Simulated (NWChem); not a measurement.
**NH3 (SMILES N): HF/3-21G**

Aim: the energy change on altering one bond length of NH3 at HF/3-21G, from 2 runs. 

The results are computed with NWChem 7.3.0.

1 further run of the same task is left out (set aside as unsound or not needed). Runs told in other sessions of the task aren't counted.

**What was measured.**

From NIST CCCBDB, for the gas: dipole moment 1.47 D.

How close the calculation comes is told below.

### 1 The system as given

NH3 has 4 atoms, charge 0, and is taken as a singlet. As SMILES, `N`. Geometry: relaxed at PBE0-D4/def2-TZVP.

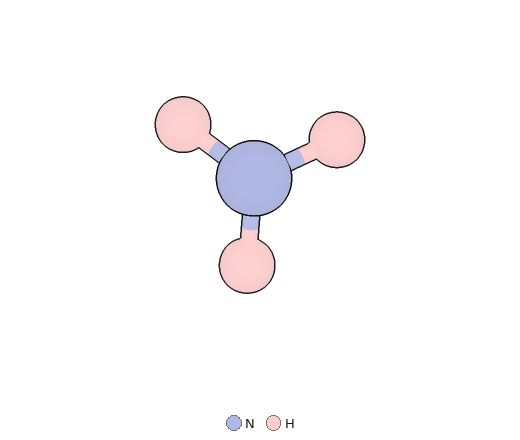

Viewed from a chosen angle; nitrogen light blue, hydrogen pink.

### 2 Energy and forces at HF/3-21G

Contents of geom.nw:

```
start geom
title "H3N gradient"
memory 2200 mb
charge 0

geometry units angstrom noautosym nocenter noautoz
N    -0.069910    0.249470    0.110930
H     0.490470   -0.301820    0.749180
H    -0.887480   -0.301940   -0.118910
H     0.466920    0.354280   -0.741200
end

basis "ao basis" spherical bse
N library 3-21G
H library 3-21G
end

scf
thresh 1e-08
maxiter 80
print medium
end

task scf gradient
```

Started as:

```bash
$ nwchem geom.nw > geom.out
```

The log of the run, cut to the lines that bear on the results:

```text
[...]
  functions       =    15
[...]
  wavefunction    = RHF
[...]
         Total SCF energy =    -55.870692866478
      One-electron energy =    -99.231031501722
      Two-electron energy =     31.410798758280
 Nuclear repulsion energy =     11.949539876964
        Time for solution =      0.1s
[...]
                         RHF ENERGY GRADIENTS
    atom               coordinates                        gradient
                 x          y          z           x          y          z
   1 N      -0.132111   0.471430   0.209627   -0.004616   0.016461   0.007317
   2 H       0.926854  -0.570357   1.415745    0.001037  -0.005251  -0.003289
   3 H      -1.677094  -0.570584  -0.224707    0.002522  -0.005249  -0.002353
   4 H       0.882351   0.669492  -1.400665    0.001057  -0.005961  -0.001676
[...]
```

It took 0.66 s on 1 thread of Intel Xeon Platinum 8259CL at 2.50GHz (Skylake/Cascade Lake), shared host; peak memory 0.1 GiB.

### 3 The distorted shape: the energy at HF/3-21G

Contents of h3n.nw:

```
start h3n
title "H3N"
memory total 2200 mb

geometry units angstrom noautosym nocenter noautoz
  N    -0.338349    0.197060    0.537033
  H     0.222031   -0.354230    1.175283
  H    -1.155919   -0.354350    0.307193
  H     0.466920    0.354280   -0.741200
end

basis spherical bse
  * library 3-21G
end

scf
  singlet
  rhf
  thresh 1e-08
  maxiter 80
  noprint "final vectors analysis"
end

task scf energy
```

Started as:

```bash
$ nwchem h3n.nw > h3n.out
```

The log of the run, cut to the lines that bear on the results:

```text
[...]
  functions       =    15
[...]
  wavefunction    = RHF
[...]
         Total SCF energy =    -55.779095469826
      One-electron energy =    -96.534628025724
      Two-electron energy =     30.161056234955
 Nuclear repulsion energy =     10.594476320943
        Time for solution =      0.1s
[...]
```

Run time: 0.64 s. Hardware: 1 thread of Intel Xeon Platinum 8259CL at 2.50GHz (Skylake/Cascade Lake), shared host; peak memory 0.1 GiB.

### 4 Summary of results

At HF/3-21G:

```
                                                         quantity         value
                                        first shape: total energy  -55.87069 Eh
                                       first shape: dipole moment        2.15 D
                                         first shape: HOMO energy     -10.98 eV
                                         first shape: LUMO energy       7.31 eV
                                       first shape: HOMO–LUMO gap      18.29 eV
                            first shape: largest force on an atom    0.956 eV/Å
                                    distorted shape: total energy  -55.77910 Eh
                                   distorted shape: dipole moment        2.09 D
energy change with the N1–H4 bond stretched from 1.013 to 1.519 Å      2.492 eV
```

One bond (distorted shape) is far stretched, which a spin-restricted single reference describes badly; a broken-symmetry solution may lie lower. With the N1–H4 bond stretched from 1.013 to 1.519 Å the energy rises by 2.49 eV (57 kcal/mol). The first shape isn't relaxed at this level, so the change isn't measured from a minimum. A restricted reference can't describe the breaking bond well at this length. The largest force (first shape) is 0.96 eV/Å: the shape isn't a stationary point for this species at this level. Mulliken charges (first shape) run from -0.84 on N1 to +0.28 on H2. Experiment gives 1.47 D for the dipole moment (NIST CCCBDB), so the computed value is 0.68 D (46 %) too high.
